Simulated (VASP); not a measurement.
# Lattice of FeS2 (Marcasite) across functionals and dispersion corrections

Aim: relax FeS2 (Marcasite) at several levels and hold each cell against experiment. The levels: PBE, LDA and PBE + D3(BJ). The start is a cell from a database of measured crystal structures.

Calculated with VASP 6.6.1; PBE, spin-polarised from a ferromagnetic start; plane waves and PAW (Fe, S), in the first sound run; inputs show where later runs differ.

**Measured values to reproduce.**

For FeS2, marcasite (hydrothermally grown single crystal, 160 K), “Synthetic control over polymorph formation in the d-band semiconductor system FeS2” (2021, pmc:8549780) gives, by single-crystal X-ray diffraction: lattice constant a (a, Pnnm setting) 4.4474 ± 0.0004 Å; lattice constant b (b, Pnnm setting) 5.4287 ± 0.0004 Å; lattice constant c (c, Pnnm setting) 3.3852 ± 0.0003 Å.

Most raw output is cut from this account.

## Step 1: Starting point

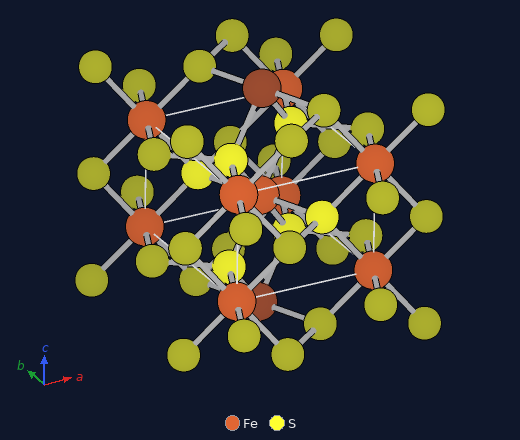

The starting structure, seen slightly off an axis (iron orange, sulfur yellow). Some periodic images of atoms are drawn too.

As a file:

```xyz
6
Lattice="4.4446 0.0000 0.0000 0.0000 5.4246 0.0000 0.0000 0.0000 3.3864" Properties=species:S:1:pos:R:3 pbc="T T T"
Fe    0.0000    0.0000    0.0000
Fe    2.2223    2.7123    1.6932
S     0.8907    2.0543    0.0000
S     3.5539    3.3703    0.0000
S     3.1130    0.6580    1.6932
S     1.3316    4.7666    1.6932
```

## Step 2: Relaxation with PBE

The start need not lie at this functional's minimum. ISIF = 3 frees volume, shape and positions, and EDIFFG sets the threshold on forces and stress at which the search stops. PBE, the usual starting point, adds the gradient of the density.

Contents of INCAR:

```
SYSTEM = FeS2
PREC = Accurate
ENCUT = 520
EDIFF = 1E-06
NELM = 100
ISMEAR = -1
SIGMA = 0.05
LREAL = .FALSE.
ALGO = Normal
GGA = PE
NBANDS = 33
ISPIN = 2
MAGMOM = 3 3 0 0 0 0
LASPH = .TRUE.
LMAXMIX = 4
LORBIT = 11
LWAVE = .FALSE.
LCHARG = .FALSE.
KPAR = 2
IBRION = 2
NSW = 60
ISIF = 3
EDIFFG = -0.01
```

Contents of POSCAR:

```
FeS2
1.0
    4.4446000000      0.0000000000      0.0000000000
    0.0000000000      5.4246000000      0.0000000000
    0.0000000000      0.0000000000      3.3864000000
Fe S
2 4
Direct
    0.0000000000      0.0000000000      0.0000000000
    0.5000000000      0.5000000000      0.5000000000
    0.2004000000      0.3787000000      0.0000000000
    0.7996000000      0.6213000000      0.0000000000
    0.7004000000      0.1213000000      0.5000000000
    0.2996000000      0.8787000000      0.5000000000
```

Contents of KPOINTS:

```
Automatic mesh
0
Gamma
6 5 8
0 0 0
```

PAW data sets: Fe and S (PBE family, release 64).

Run with:

```
mpirun -np 2 vasp_std
```

Run time: 5.7 min. Hardware: 2 MPI ranks of Intel Xeon Platinum 8488C (Sapphire Rapids), shared host; peak memory 0.75 GiB.

The moments of the start collapse, so the state is non-magnetic; other starts or orders were not tried. The gap is read on the k-mesh alone, so it is an upper bound where the band edges lie off the mesh. The run keeps the 8 symmetry operations of its start, so it cannot find a distortion of lower symmetry.

Step by step:

| step | energy less that of the first step (eV) | largest force (eV/Å) | pressure (GPa) | volume (Å³) |
| --- | --- | --- | --- | --- |
| 1 | 0.0000 | 0.3097 | -0.55 | 81.65 |
| 2 | -0.0130 | 0.1213 | 0.56 | 81.09 |
| 3 | -0.0139 | 0.0611 | 0.96 | 80.91 |
| 4 | -0.0158 | 0.0190 | -0.52 | 81.73 |
| 5 | -0.0163 | 0.0067 | -0.09 | 81.47 |
| 6 | -0.0165 | 0.0019 | 0.03 | 81.42 |

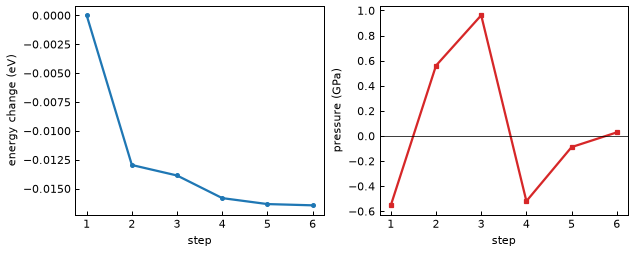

Energy and pressure along the relaxation.

| conventional cell, symmetrised | before | after | change |
| --- | --- | --- | --- |
| a (Å) | 4.445 | 4.438 | -0.1 % |
| b (Å) | 5.425 | 5.412 | -0.2 % |
| c (Å) | 3.386 | 3.390 | +0.1 % |
| volume (Å³/atom) | 13.61 | 13.57 | -0.3 % |

The atoms that moved most (Å, as changes of fractional coordinates times the final cell):

| atom | dx | dy | dz | length |
| --- | --- | --- | --- | --- |
| S3 | 0.021 | -0.016 | 0.000 | 0.026 |
| S4 | -0.021 | 0.016 | 0.000 | 0.026 |
| S5 | 0.021 | 0.016 | 0.000 | 0.026 |
| S6 | -0.021 | -0.016 | 0.000 | 0.026 |

Final coordinates:

```xyz
6
Lattice="4.4383 0.0000 0.0000 0.0000 5.4116 0.0000 0.0000 0.0000 3.3900" Properties=species:S:1:pos:R:3 pbc="T T T"
Fe    0.0000    0.0000    0.0000
Fe    2.2191    2.7058    1.6950
S     0.9106    2.0336    0.0000
S     3.5277    3.3780    0.0000
S     3.1297    0.6722    1.6950
S     1.3086    4.7393    1.6950
```

Numbers from this step:

| Property | Result |
| --- | --- |
| electrons | 40 |
| bands | 33 |
| irreducible k-points | 60 |
| symmetry operations | 8 |
| free energy (TOTEN) | -36.11 eV |
| Fermi energy | 8.195 eV |
| pressure | 0.02822 GPa |
| metallic | no |
| valence top at k | 0, 0.4, 0.25 |
| conduction bottom at k | 0, 0.4, 0.5 |
| least direct gap at k | 0, 0.4, 0.375 |
| SCF cycles over all ionic steps | 52 |
| gap on the k-mesh | 0.9133 eV |
| least direct gap on the k-mesh | 1.170 eV |

The spin moment in the PAW sphere vanishes on all atoms.

It ends with a largest force of 0.002 eV/Å and a pressure of 0.03 GPa. The volume lies -0.3 % from that of the database's start, which holds the thermal and zero-point expansion of its experiment. The conventional cell has a = 4.438, b = 5.412 and c = 3.390 Å.

## Step 3: Relaxation with LDA

This step: LDA, spin-polarised from a ferromagnetic start; plane waves and PAW (Fe, S) (VASP 6.6.1).

LDA, the lowest rung, knows the local density alone.

INCAR, as its differences from that of step 2:

```diff
@@ -9,3 +9,3 @@
 ALGO = Normal
-GGA = PE
+GGA = CA
 NBANDS = 33
```

POSCAR is that of step 2.

KPOINTS is that of step 2.

Run with:

```
mpirun -np 2 vasp_std
```

The job ended after 7.9 min (2 MPI ranks; peak memory 0.69 GiB; 15 min of CPU time).

The PAW data sets were made with PBE, though LDA sets exist; this is a small mismatch.

Relaxation path:

| step | energy less that of the first step (eV) | largest force (eV/Å) | pressure (GPa) | volume (Å³) |
| --- | --- | --- | --- | --- |
| 1 | 0.0000 | 0.5599 | -10.11 | 81.65 |
| 2 | 0.0026 | 0.1864 | 14.34 | 71.92 |
| 3 | -0.1898 | 0.3437 | 0.44 | 76.54 |
| 4 | -0.1898 | 0.3385 | 0.63 | 76.44 |
| 5 | -0.2049 | 0.1190 | 0.38 | 76.61 |
| 6 | -0.2075 | 0.0108 | 0.23 | 76.72 |
| 7 | -0.2077 | 0.0175 | -0.27 | 76.93 |
| 8 | -0.2078 | 0.0141 | -0.17 | 76.87 |
| 9 | -0.2079 | 0.0051 | 0.02 | 76.79 |

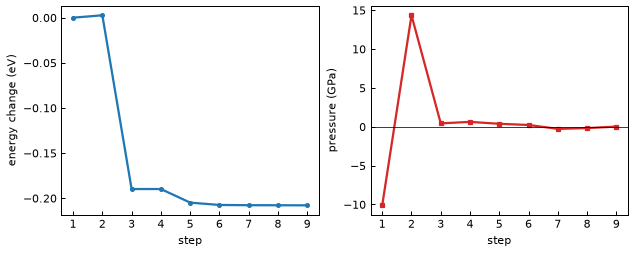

Energy and pressure along the relaxation.

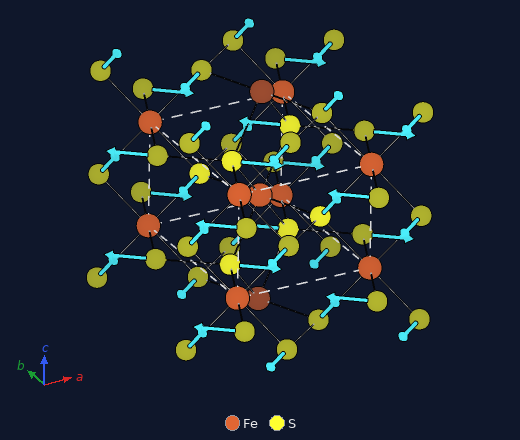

Displacements in the relaxation, exaggerated, measured against the changing cell; the longest in the cell stands for 0.04 Å. Some periodic images of atoms are drawn too.

| conventional cell, symmetrised | before | after | change |
| --- | --- | --- | --- |
| a (Å) | 4.445 | 4.347 | -2.2 % |
| b (Å) | 5.425 | 5.309 | -2.1 % |
| c (Å) | 3.386 | 3.328 | -1.7 % |
| volume (Å³/atom) | 13.61 | 12.80 | -5.9 % |

The atoms that moved most (Å, as changes of fractional coordinates times the final cell):

| atom | dx | dy | dz | length |
| --- | --- | --- | --- | --- |
| S5 | 0.030 | 0.024 | 0.000 | 0.039 |
| S3 | 0.030 | -0.024 | 0.000 | 0.039 |
| S4 | -0.030 | 0.024 | 0.000 | 0.039 |
| S6 | -0.030 | -0.024 | 0.000 | 0.039 |

Final coordinates:

```xyz
6
Lattice="4.3470 0.0000 0.0000 0.0000 5.3086 0.0000 0.0000 0.0000 3.3278" Properties=species:S:1:pos:R:3 pbc="T T T"
Fe    0.0000    0.0000    0.0000
Fe    2.1735    2.6543    1.6639
S     0.9013    1.9861    0.0000
S     3.4457    3.3225    0.0000
S     3.0747    0.6682    1.6639
S     1.2722    4.6404    1.6639
```

This step gave:

| Quantity | Value |
| --- | --- |
| free energy (TOTEN) | -42.04 eV |
| Fermi energy | 8.793 eV |
| pressure | 0.02448 GPa |
| least direct gap at k | 0.3333, 0.2, 0.25 |
| SCF cycles over all ionic steps | 76 |
| gap on the k-mesh | 0.9653 eV |
| least direct gap on the k-mesh | 1.257 eV |

It ends at 12.80 Å³/atom, -5.9 % from the start, with 0.02 GPa left. The conventional cell has a = 4.347, b = 5.309 and c = 3.328 Å.

## Step 4: Relaxation with PBE + D3(BJ)

This step: PBE with D3(BJ), spin-polarised from a ferromagnetic start; plane waves and PAW (Fe, S) (VASP 6.6.1).

A dispersion term adds the long-range attraction that semilocal functionals lack. D3 with Becke-Johnson damping keeps a finite attraction at short range.

INCAR, as its differences from that of step 3:

```diff
@@ -9,3 +9,4 @@
 ALGO = Normal
-GGA = CA
+GGA = PE
+IVDW = 12
 NBANDS = 33
```

POSCAR is that of step 3.

KPOINTS is that of step 3.

Run with:

```
mpirun -np 2 vasp_std
```

It took 6.5 min on 2 MPI ranks; peak memory 0.76 GiB.

Relaxation path:

| step | energy less that of the first step (eV) | largest force (eV/Å) | pressure (GPa) | volume (Å³) |
| --- | --- | --- | --- | --- |
| 1 | 0.0000 | 0.3079 | -5.27 | 81.65 |
| 2 | -0.0176 | 0.1047 | 5.58 | 76.47 |
| 3 | -0.0551 | 0.1915 | 0.31 | 78.74 |
| 4 | -0.0600 | 0.0741 | 0.12 | 78.84 |
| 5 | -0.0610 | 0.0098 | 0.03 | 78.91 |
| 6 | -0.0610 | 0.0106 | 0.14 | 78.91 |
| 7 | -0.0610 | 0.0122 | -0.03 | 78.91 |
| 8 | -0.0611 | 0.0079 | 0.09 | 78.89 |

| conventional cell, symmetrised | before | after | change |
| --- | --- | --- | --- |
| a (Å) | 4.445 | 4.388 | -1.3 % |
| b (Å) | 5.425 | 5.359 | -1.2 % |
| c (Å) | 3.386 | 3.355 | -0.9 % |
| volume (Å³/atom) | 13.61 | 13.15 | -3.4 % |

The atoms that moved most (Å, as changes of fractional coordinates times the final cell):

| atom | dx | dy | dz | length |
| --- | --- | --- | --- | --- |
| S3 | 0.017 | -0.016 | 0.000 | 0.023 |
| S4 | -0.017 | 0.016 | 0.000 | 0.023 |
| S5 | 0.017 | 0.016 | 0.000 | 0.023 |
| S6 | -0.017 | -0.016 | 0.000 | 0.023 |

The relaxed structure:

```xyz
6
Lattice="4.3885 0.0000 0.0000 0.0000 5.3589 0.0000 0.0000 0.0000 3.3546" Properties=species:S:1:pos:R:3 pbc="T T T"
Fe    0.0000    0.0000    0.0000
Fe    2.1942    2.6795    1.6773
S     0.8967    2.0136    0.0000
S     3.4917    3.3453    0.0000
S     3.0910    0.6658    1.6773
S     1.2975    4.6931    1.6773
```

It ends at 13.15 Å³/atom, -3.4 % from the start, with 0.09 GPa left. The conventional cell has a = 4.388, b = 5.359 and c = 3.355 Å. Against plain PBE, the dispersion term moves a by -1.1 %, b by -1.0 % and c by -1.0 %.

## Step 5: The cells as a table

This step: relaxed cells at several levels; plane waves and PAW (VASP 6.6.1).

This step runs nothing: it gathers the runs above.

Lengths are those of the conventional cell; cost is the wall time of each run, as given at its step, times its ranks, without the set-up around it. Results by level, by row:

| level | volume (Å³/atom) | change from the start (%) | a (Å) | b (Å) | c (Å) | largest site moment (μB) | cost (core minutes) |
| --- | --- | --- | --- | --- | --- | --- | --- |
| PBE | 13.57 | -0.3 | 4.438 | 5.412 | 3.39 | 0 | 11.5 |
| LDA | 12.8 | -5.9 | 4.347 | 5.309 | 3.328 | 0 | 15.9 |
| PBE + D3(BJ) | 13.15 | -3.4 | 4.388 | 5.359 | 3.355 | 0 | 13 |

## Step 6: Summary of results

- volume, PBE: 13.57 Å³/atom
- volume, LDA: 12.80 Å³/atom
- volume, PBE + D3(BJ): 13.15 Å³/atom

In words: For FeS2 (Marcasite) the levels give volumes between 12.80 Å³/atom (LDA) and 13.57 Å³/atom (PBE), a spread of 6.0 %, while the cost of the finished runs spans a factor of 1.4. Within 1 % of experiment on every length: PBE. The nearest, PBE, is among the cheap ones. Thermal and zero-point expansion, often some tenths of a per cent in length, bear on this order: with the measured lengths lowered by an assumed 0.4 % the nearest is still PBE. The costs hold the number of ionic steps as well as the price of the functional. All runs lost the moments they were started with, so they describe a non-magnetic state; an order that doesn't fit this cell would change the volume. Adding D3(BJ) to PBE changes the volume by -3.1 % (a by -1.1 %, b by -1.0 % and c by -1.0 %). Within 0.02 Å all end in space group Pnnm; the runs can't lower the symmetry of the start. Only the typed magnetic starts were tried, so the magnetic ground state may differ and with it the other results. Each is a single relaxation on the plane waves of the start cell, so larger changes of volume carry a basis-set error that was not tested here.

Calculation against experiment:

| quantity | measured | PBE | LDA | PBE + D3(BJ) |
| --- | --- | --- | --- | --- |
| lattice constant a (Å) | 4.4474 | 4.438 (-0.2 %) | 4.347 (-2.3 %) | 4.388 (-1.3 %) |
| lattice constant b (Å) | 5.4287 | 5.412 (-0.3 %) | 5.309 (-2.2 %) | 5.359 (-1.3 %) |
| lattice constant c (Å) | 3.3852 | 3.390 (+0.1 %) | 3.328 (-1.7 %) | 3.355 (-0.9 %) |

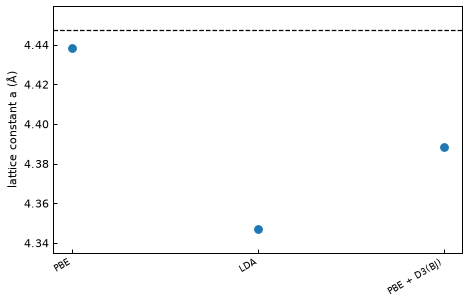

The lattice constant a by level; the dashed line is the measured value.

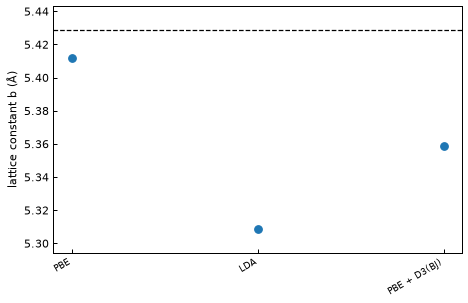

The lattice constant b by level; the dashed line is the measured value.

Measured values from pmc:8549780 (2021).

**Verdict.** For the lattice constant a, of the levels listed nearest comes PBE (-0.2 %) and farthest LDA (-2.3 %). For the lattice constant b, of the levels listed nearest comes PBE (-0.3 %) and farthest LDA (-2.2 %). For the lattice constant c, of the levels listed nearest comes PBE (+0.1 %) and farthest LDA (-1.7 %). The magnetic state of these runs (no moments) need not be that of the sample, so the match is not graded. For lattice constants the calculation has a static lattice, without zero-point motion or thermal expansion (measured at up to 160 K).

[Lines on the potential files, build, host, timing and source positions are cut from VASP's logs without a mark.]

[Logs are printed without paths, hosts, clocks, repeated set-up lines and the standing remarks that a program may print on its own settings, such as how far it seeks lower states.]

[Hosts, paths, dates, database ids (printed as entryN), source tags and the programs' standing remarks are cut or masked in the printed files.]

[A measured line is paired with the nearest computed mode of its activity, which favours agreement.]

[In band tables of VASP the shares of atoms and orbitals are scaled to a sum of 1 inside the atoms' spheres.]
